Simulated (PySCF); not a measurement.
# wB97M-V/cc-pVDZ run of AsF3 (arsenic trifluoride)

Aim: the vertical singlet–triplet gap of AsF3 (arsenic trifluoride) at wB97M-V/cc-pVDZ, from 2 runs. The job is set up through a Python script.

The calculation is run with PySCF 2.14.0.

3 further runs of the same task are left out: 3 set aside as unsound or not needed.

**Measured values to compare with.**

NIST CCCBDB quotes, for the gas: dipole moment 2.59 D.

How close the calculation comes is told below.

## (1) Starting point

The species is AsF3 (4 atoms), meant as a singlet with charge 0. As SMILES, `F[As](F)F`. The coordinates come from a PBE0-D4/def2-TZVP relaxation.

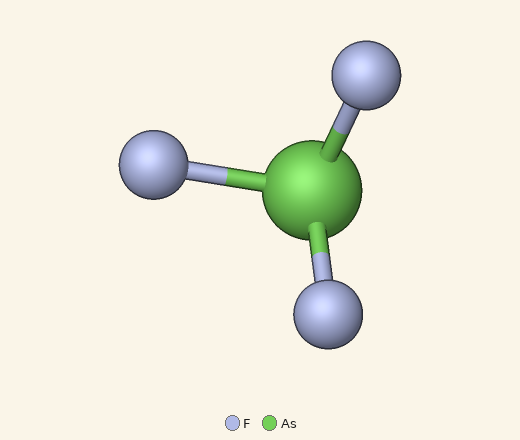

Viewed from a chosen angle; fluorine light blue, arsenic green.

## (2) A single-point energy at wB97M-V/cc-pVDZ

input.py

```python
from pyscf import gto, dft

mol = gto.M(
    atom='''
F       -0.445870       0.395590       1.362650
As      -0.461950      -0.457240      -0.125630
F        1.203970      -0.865930      -0.112740
F       -0.296160       0.927580      -1.124280
''',
    basis='cc-pvdz',
    max_memory=1860,
    verbose=4,
)

ks = dft.RKS(mol, xc='wb97m-v')
ks.nlcgrids.level = 1
ks.grids.level = 5
ks.conv_tol = 1e-10
ks.kernel()
if not ks.converged:
    ks = ks.newton().run(ks.mo_coeff, ks.mo_occ)

e_final = ks.e_tot
print('E = %.10f Eh' % e_final)
```

Started as:

```console
OMP_NUM_THREADS=1 python input.py
```

Output:

```text
PySCF version 2.14.0

[INPUT] num. atoms = 4
[INPUT] num. electrons = 60
[INPUT] charge = 0
[INPUT] spin (= nelec alpha-beta = 2S) = 0
[INPUT] symmetry False subgroup None
[INPUT] Mole.unit = angstrom
[INPUT] Symbol           X                Y                Z      unit          X                Y                Z       unit  Magmom
[INPUT]  1 F     -0.445870000000   0.395590000000   1.362650000000 AA   -0.842572187160   0.747556757617   2.575035303639 Bohr   0.0
[INPUT]  2 As    -0.461950000000  -0.457240000000  -0.125630000000 AA   -0.872958983243  -0.864058373196  -0.237406293029 Bohr   0.0
[INPUT]  3 F      1.203970000000  -0.865930000000  -0.112740000000 AA    2.275173562193  -1.636370543045  -0.213047723283 Bohr   0.0
[INPUT]  4 F     -0.296160000000   0.927580000000  -1.124280000000 AA   -0.559661289051   1.752872158624  -2.124581287326 Bohr   0.0

nuclear repulsion = 325.340009860451
number of shells = 21
number of NR pGTOs = 155
number of NR cGTOs = 69
basis = cc-pvdz
ecp = {}

******** <class 'pyscf.dft.rks.RKS'> ********
method = RKS
initial guess = minao
damping factor = 0
level_shift factor = 0
DIIS = <class 'pyscf.scf.diis.CDIIS'>
diis_start_cycle = 1
diis_space = 8
diis_damp = 0
SCF conv_tol = 1e-10
SCF conv_tol_grad = None
SCF max_cycles = 50
direct_scf = True
direct_scf_tol = 1e-13
XC library pyscf.dft.libxc version 7.0.0
    S. Lehtola, C. Steigemann, M. J.T. Oliveira, and M. A.L. Marques.,  SoftwareX 7, 1–5 (2018)
XC functionals = wb97m-v
radial grids:
    Treutler-Ahlrichs [JCP 102, 346 (1995); DOI:10.1063/1.469408] (M4) radial grids

becke partition: Becke, JCP 88, 2547 (1988); DOI:10.1063/1.454033
pruning grids: <function nwchem_prune>
grids dens level: 5
symmetrized grids: False
atomic radii adjust function: <function treutler_atomic_radii_adjust>
** Following is NLC and NLC Grids **
NLC functional = wb97m-v
radial grids:
    Treutler-Ahlrichs [JCP 102, 346 (1995); DOI:10.1063/1.469408] (M4) radial grids

becke partition: Becke, JCP 88, 2547 (1988); DOI:10.1063/1.454033
pruning grids: <function nwchem_prune>
grids dens level: 1
symmetrized grids: False
atomic radii adjust function: <function treutler_atomic_radii_adjust>
small_rho_cutoff = 0
Set gradient conv threshold to 1e-05
Initial guess from minao.
tot grids = 176376
tot grids = 23232
init E= -2534.69540269292
  HOMO = -0.369611731490658  LUMO = -0.012794219730791  gap/eV = 9.70950
cycle= 1 E= -2535.10324751199  delta_E= -0.408  |g|= 0.908  |ddm|= 1.85
  HOMO = -0.394973878888954  LUMO = 0.0277306386689026  gap/eV = 11.50238
cycle= 2 E= -2535.07621297115  delta_E= 0.027  |g|= 1.07  |ddm|= 1.19
  HOMO = -0.442431689340473  LUMO = 0.0470919345748224  gap/eV = 13.32062
cycle= 3 E= -2535.25907252511  delta_E= -0.183  |g|= 0.0333  |ddm|= 0.563
  HOMO = -0.434483150358917  LUMO = 0.0576129246270477  gap/eV = 13.39062
cycle= 4 E= -2535.25934112933  delta_E= -0.000269  |g|= 0.00871  |ddm|= 0.0381
  HOMO = -0.434971513613635  LUMO = 0.0578632262186529  gap/eV = 13.41072
cycle= 5 E= -2535.25938219956  delta_E= -4.11e-05  |g|= 0.00189  |ddm|= 0.017
  HOMO = -0.434834110912668  LUMO = 0.057862456620833  gap/eV = 13.40696
cycle= 6 E= -2535.25938569925  delta_E= -3.5e-06  |g|= 0.000582  |ddm|= 0.00566
  HOMO = -0.434915617662292  LUMO = 0.0577608069637123  gap/eV = 13.40641
cycle= 7 E= -2535.25938598795  delta_E= -2.89e-07  |g|= 8.74e-05  |ddm|= 0.00178
  HOMO = -0.434902764974218  LUMO = 0.0577802382327156  gap/eV = 13.40659
cycle= 8 E= -2535.2593859926  delta_E= -4.65e-09  |g|= 1.76e-05  |ddm|= 0.000195
  HOMO = -0.434899172801563  LUMO = 0.057782832085841  gap/eV = 13.40656
cycle= 9 E= -2535.25938599276  delta_E= -1.66e-10  |g|= 1.39e-05  |ddm|= 3.58e-05
  HOMO = -0.434898751676774  LUMO = 0.0577832153209502  gap/eV = 13.40656
cycle= 10 E= -2535.25938599279  delta_E= -2.5e-11  |g|= 2.52e-06  |ddm|= 1.08e-05
  HOMO = -0.434899010111126  LUMO = 0.0577828336966211  gap/eV = 13.40656
Extra cycle  E= -2535.25938599279  delta_E= -5.91e-12  |g|= 2.54e-06  |ddm|= 3.58e-06
converged SCF energy = -2535.25938599279
E = -2535.2593859928 Eh
```

Wall time 52 s (1 thread of Intel Xeon Platinum 8488C (Sapphire Rapids), shared host); peak memory 0.37 GiB.

## (3) The triplet

input.py

```python
from pyscf import gto, dft

mol = gto.M(
    atom=[
    ('F', (-0.445870, 0.395590, 1.362650)),
    ('As', (-0.461950, -0.457240, -0.125630)),
    ('F', (1.203970, -0.865930, -0.112740)),
    ('F', (-0.296160, 0.927580, -1.124280)),
],
    spin=2,
    max_memory=1860,
    verbose=3,
    charge=0,
    basis='cc-pvdz',
)

mf = dft.UKS(mol)
mf.xc = 'wb97m-v'
mf.nlcgrids.level = 1
mf.grids.level = 5
mf.conv_tol = 1e-10
mf.kernel()
if not mf.converged:
    mf = mf.newton().run(mf.mo_coeff, mf.mo_occ)

etot = mf.e_tot
print('Final energy', etot)
```

Started as:

```console
OMP_NUM_THREADS=1 python input.py
```

Output:

```text
WARN: HOMO -0.012794219730787 >= LUMO -0.369611731490651

converged SCF energy = -2535.0249218242  <S^2> = 2.0044828  2S+1 = 3.0029871
Final energy -2535.024921824198
```

Run time: 2 min. Hardware: 1 thread of Intel Xeon Platinum 8488C (Sapphire Rapids), shared host; peak memory 0.42 GiB.

## (4) Results

Level: wB97M-V/cc-pVDZ.

| quantity | value |
| --- | --- |
| singlet: total energy | -2535.25939 Eh |
| singlet: dipole moment | 2.53 D |
| singlet: HOMO energy | -11.83 eV |
| singlet: LUMO energy | 1.57 eV |
| singlet: HOMO–LUMO gap | 13.41 eV |
| triplet: total energy | -2535.02492 Eh |
| triplet: dipole moment | 2.31 D |
| triplet: HOMO energy (highest over α and β) | -5.47 eV |
| triplet: LUMO energy (lowest over α and β) | -4.73 eV |
| triplet: ⟨S²⟩ | 2.004 |
| vertical energy of the triplet above the singlet | 6.380 eV |

**Reading.** At this shape the triplet lies 6.38 eV (147 kcal/mol) above the singlet. At wB97M-V/cc-pVDZ: The measured dipole moment is 2.59 D (NIST CCCBDB); the computed value is 0.06 D (2.3 %) too low. Mulliken charges (triplet) run from -0.29 on F3 to +0.84 on As2; they depend strongly on the basis.
